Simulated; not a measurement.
# Phonon branches of K

K in the cubic space group Fm3̄m; a = 6.575 Å. The phonons were computed with PBEsol from force constants that density-functional perturbation theory gave on 4 × 4 × 4 wavevectors (a plane-wave cutoff of 420 eV and 12 × 12 × 12 k-points), at the computed lattice constants. The density of states is smoothed a little.

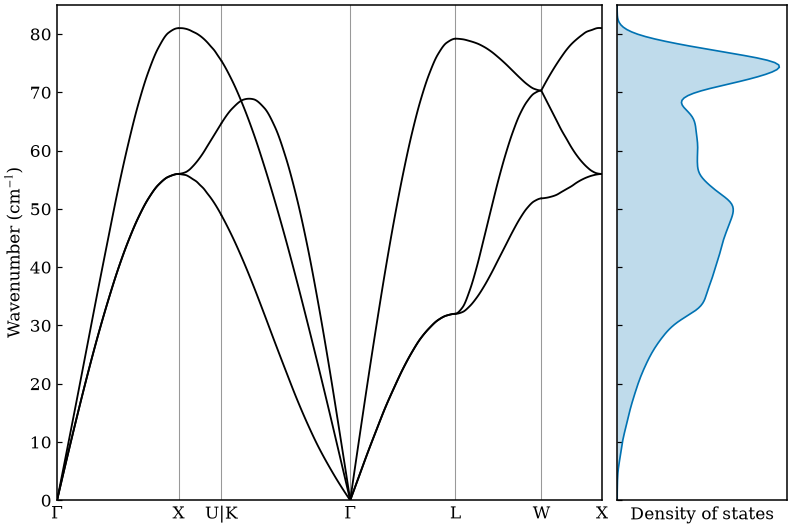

The slopes of the acoustic branches next to Γ give speeds of sound towards X of 1.8 km/s for the two transverse waves and 2.1 km/s for the longitudinal one. Along Γ–X, for example, the two lowest branches coincide: they are the transverse acoustic pair, which reaches 56.0 cm⁻¹ at X. At 300 K the thermal energy kT corresponds to 209 cm⁻¹; the harmonic heat capacity then reaches 99 % of the classical 3R per mole of atoms. The zero-point energy comes to 9.7 meV per atom.

This is not the usual form of K, which has the space group Im3̄m.

Run time: 80 s on 2 threads of Intel Xeon Platinum 8488C (Sapphire Rapids), shared host (DFPT phonons, PBEsol, K, 1 atom, k-mesh 12×12×12, cutoff 420 eV, q-mesh 4×4×4).
